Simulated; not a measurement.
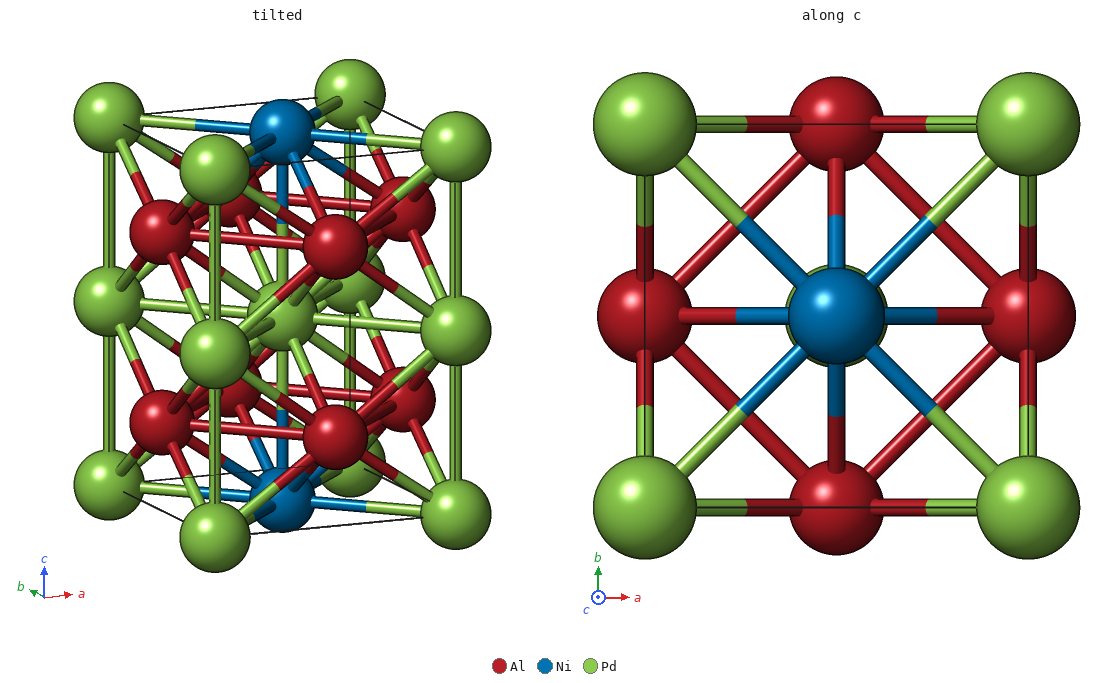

We look at a ball-and-stick model of the crystal slightly off an axis and along the c axis. The edges of the conventional unit cell are marked. Cell: a = 4.28 Å, b = 4.28 Å, c = 6.12 Å, α = 90.00°, β = 90.00°, γ = 90.00°.

The initial geometry was a structure type filled with these elements by a generator (whether the compound takes this form wasn't checked). Earlier steps of the study may have refined or changed the cell and positions. It was the input of a calculation with the program.

Q: Notes on the structure:

A: The solid is Al$_{4}$NiPd$_{3}$. It is primitive tetragonal, space group P4/mmm (No. 123). Atoms per cell: 8 (4 Al, 1 Ni, 3 Pd). Counting atoms within bonding range gives coordination numbers of Al 13, Ni 14 and Pd 14.

Setup: unnamed code, DFT PBE, scalar-relativistic, plane waves, PAW; E_cut = 420 eV, a 10×10×6 k-point grid, Gaussian smearing of 0.1 eV, no spin polarisation (a spin-restricted run, not always the ground state).

Q: Is the electronic structure metallic or gapped?

A: A metal: bands cross the Fermi level.

Q: List the Bader charges.

A: Al +1.65 e; Ni -1.22 e; Pd -2.09 to -1.59 e.

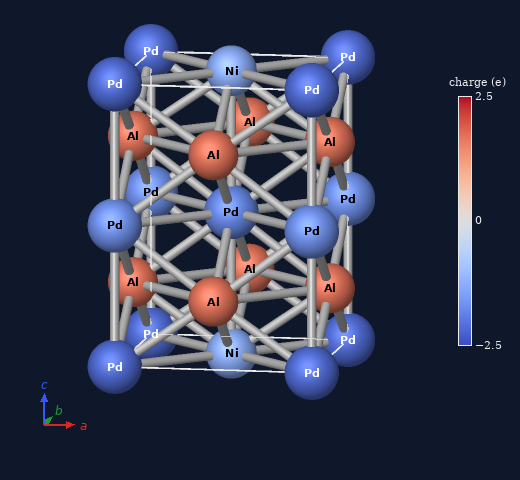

The atoms coloured by those charges. The run's cell of 8 atoms is drawn.

Q: Does this geometry sit at a stationary point of the energy?

A: Yes. All forces vanish to within 0.01 eV/Å. The pressure is 0.0 GPa, close to zero.

Run time: the PBE single point behind this (8 atoms in its input) took 5.6 min on one thread of AMD EPYC 7571, with a peak memory of 0.91 GiB. The command was `dft run input.yaml --threads 1 --pin off --max-ram 2560MiB --backend cpu --events-out ev --progress --plain --runs-dir out`. The host was shared, and the program was a development build.
